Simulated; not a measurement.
# How the lattice of TaC takes up heat

TaC in the cubic space group Fm3̄m, with a = 4.440 Å. The phonons behind the curve were computed with PBEsol from force constants that density-functional perturbation theory gave on 4 × 4 × 4 wavevectors (a plane-wave cutoff of 420 eV and 16 × 16 × 16 k-points), at the computed lattice constants.

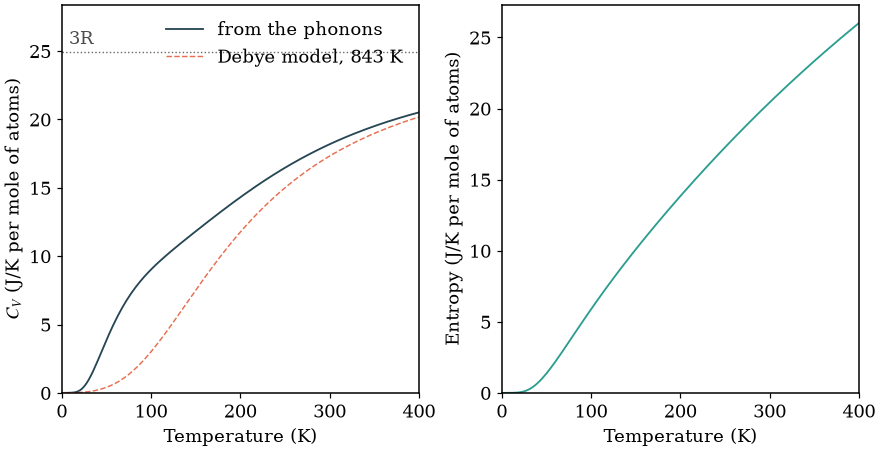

At 300 K the heat capacity is 18.2 J/K per mole of atoms, 73 % of the classical 3R = 24.9. It passes half of the classical value at 163 K. The highest phonon frequency is 697 cm⁻¹, which corresponds to 1002 K: far below that temperature the stiffest modes are hardly excited. The dashed line is a Debye model with 843 K, taken from the second moment of the spectrum. It departs most near 92 K, where it is 6.1 J/K lower than the sum over the computed modes. The vibrational entropy at 300 K is 20.4 J/K per mole of atoms. All of this is harmonic, at constant volume.

Measured cost: 4.1 min on 4 threads of Intel Xeon Platinum 8375C at 2.90GHz (Ice Lake), shared host (DFPT phonons, PBEsol, TaC, 2 atoms, k-mesh 16×16×16, cutoff 420 eV, q-mesh 4×4×4).
